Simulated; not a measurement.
# How the atoms of O₂ vibrate

O₂, monoclinic, space group P2/c (No. 13). Drawn are three of the zone-centre modes. The arrows give direction and relative size of each atom's displacement. Modes computed with LDA by linear response, at the computed lattice constants.

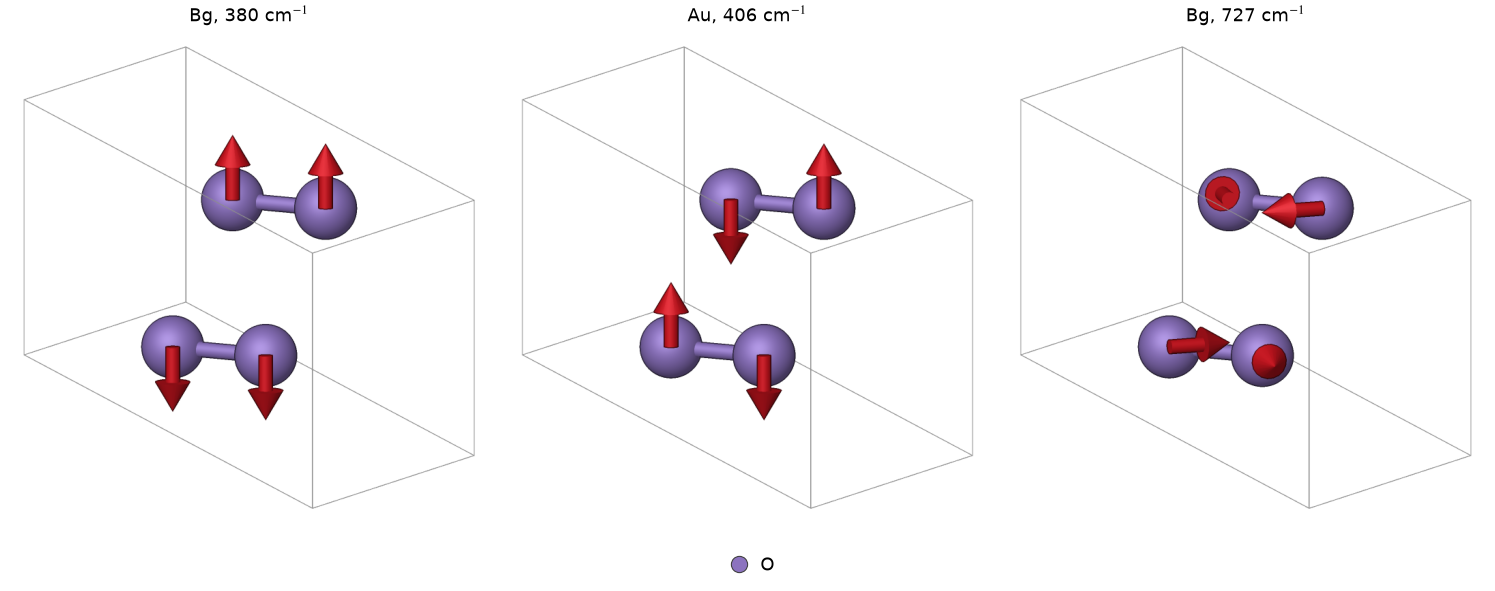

- The Bg mode at 380 cm⁻¹. It absorbs no infrared light.
- The Au mode at 406 cm⁻¹. It absorbs no infrared light.
- The Bg mode at 727 cm⁻¹. It absorbs no infrared light.

The run says nothing on whether this crystal structure is the stable one.

Cost of the run (DFPT phonons, LDA, O, 4 atoms, k-mesh 8×8×10, cutoff 420 eV): 2.4 min of wall time on 2 threads of Arm Neoverse V2, shared host.
